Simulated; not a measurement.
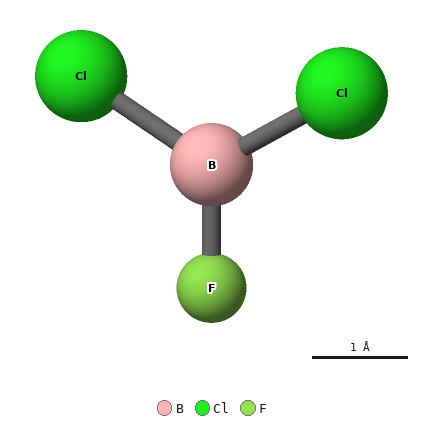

**Figure 1.** The structure (ball-and-stick view, seen at a tilt).

## Single-point calculation, with input and output: BCl2F

- system: BCl2F
- method: RKS r2SCAN0-D4/def2-TZVPP

The geometry comes from this level: PBE0-D4/def2-TZVP.

Log:
```
Functional definition: r2SCAN0
  name "r2SCAN0"
  cite "Bursch, Neugebauer, Ehlert & Grimme, J. Chem. Phys. 156, 134105 (2022) doi:10.1063/5.0086040"
  cite "Furness, Kaplan, Ning, Perdew & Sun, J. Phys. Chem. Lett. 11, 8208 (2020) doi:10.1021/acs.jpclett.0c02405"
  cite "Furness, Kaplan, Ning, Perdew & Sun, J. Phys. Chem. Lett. 11, 9248 (2020) doi:10.1021/acs.jpclett.0c03077"
  parent r2scan
  parameter a = 0.25
  parameter k0 = 0.174
  parameter k1 = 0.065
  parameter a1 = 4.9479
  exchange = (1 - a)*r2scan_x(k0 = k0, k1 = k1, a1 = a1) + a*exact_x
  correlation = r2scan_c
975 factors; their error is unknown
mean field evaluation 1: about -28439.6223 eV, gradient 2.8e1 eV
mean field evaluation 2: about -28438.8697 eV, gradient 3.8e1 eV
mean field evaluation 4: about -28440.7349 eV, gradient 5.5e-1 eV
mean field evaluation 8: about -28440.8133 eV, gradient 1.3e-1 eV
mean field evaluation 16: about -28440.8133 eV, gradient 4.3e-5 eV
mean field -28440.81329127 eV, -1045.1806105784 hartree, gradient 4.3e-5 eV, S^2 0.000000; 0 other end points of the search recorded, 0 dependent functions left out
reference -28440.81329805 eV, -1045.1806108278 hartree; 24, 24 occupied and 122, 122 virtual orbitals, 975 factors
Total energy: -28440.83849718 eV, -1045.1815368786 hartree
```

This output came from the following input.

Input:
```yaml
crystal:
  periodic: [false, false, false]
  atoms:
    - {symbol: B, position_ang: [-1.982370, -0.073878, -0.007702]}
    - {symbol: Cl, position_ang: [-1.983638, -0.840012, -1.568565]}
    - {symbol: Cl, position_ang: [-2.088247, 1.653923, 0.155860]}
    - {symbol: F, position_ang: [-1.899762, -0.815218, 1.069466]}
basis:
  gaussian: {orbitals: def2-TZVPP}
hamiltonian: {xc: {name: r2SCAN0}, dispersion: d4}
```

Launch command:
```bash
dft run in.yaml --threads 4 --pin off --events-out ev --progress --plain --max-ram 9574MiB
```

Summary:

| quantity | value |
| --- | --- |
| outcome | converged |
| total energy | −28440.8385 eV |
| mean-field energy | −28440.8133 eV |
| dispersion energy | −0.0252 eV |
| SCF solution under orbital rotations | stable |
| hardware | 4 threads of Arm Neoverse V1, 23 GiB of memory available, shared host |
| wall time | 2.1 s (CPU time 6.9 s) |
| peak memory | 0.48 GiB |
